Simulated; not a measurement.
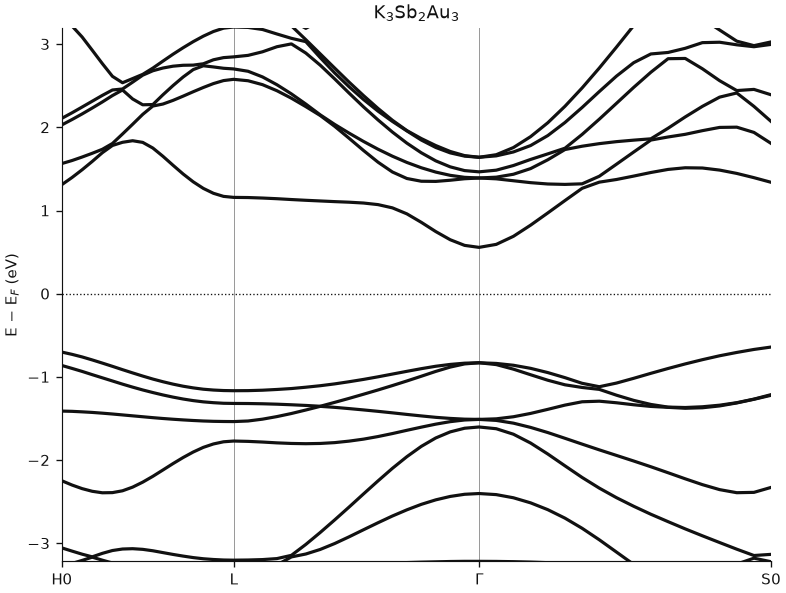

Band structure. Energies are counted from the Fermi level.

System: K3Sb2Au3, space group R-3m (No. 166), 8 atoms in the cell.

```
K Au Sb
1.0
     6.28686    0.00000    0.00000
    -3.14343    5.44458    0.00000
    -3.14343    1.81486    7.27618
K Au Sb
3 3 2
Cartesian
  0.0000 3.6297 3.6381
  -3.1434 5.4446 1.7616
  3.1434 1.8149 5.5146
  0.0000 5.4446 0.0000
  -1.5717 2.7223 0.0000
  1.5717 2.7223 0.0000
  -3.1434 5.4446 5.2891
  3.1434 1.8149 1.9871
```

Computed with an electronic-structure code: DFT with PBE, PAW plane waves, no spin polarisation, 5×5×4 k mesh, 420 eV cutoff, Fermi-Dirac smearing of 0.1 eV.

Question: Read off the fundamental gap and say whether it is direct.

Answer: The material is gapped. The gap along this path is 1.20 eV and indirect, from the valence-band top at S0 to the conduction-band bottom at Γ; the smallest direct gap is 1.39 eV, at Γ. Points of the k mesh off the path narrow it to 1.08 eV.

Question: How many bands meet at the valence-band top?

Answer: The top valence level at S0 is a single band, not degenerate (spin aside).

Question: How much do the top valence band and the lowest conduction band disperse along the path?

Answer: The top valence band spans 0.5 eV and the lowest conduction band 1.3 eV.

Question: What are the direct gaps at Γ, S0 and L?

Answer: The direct gaps are 1.39 eV at Γ, 1.98 eV at S0 and 2.32 eV at L.

Spin-orbit coupling is left out, which matters for Au and Sb.

Time and hardware: the run behind this (8 atoms in its input) needed 70 s (wall time) on one thread (processor not recorded). The program was a development build.
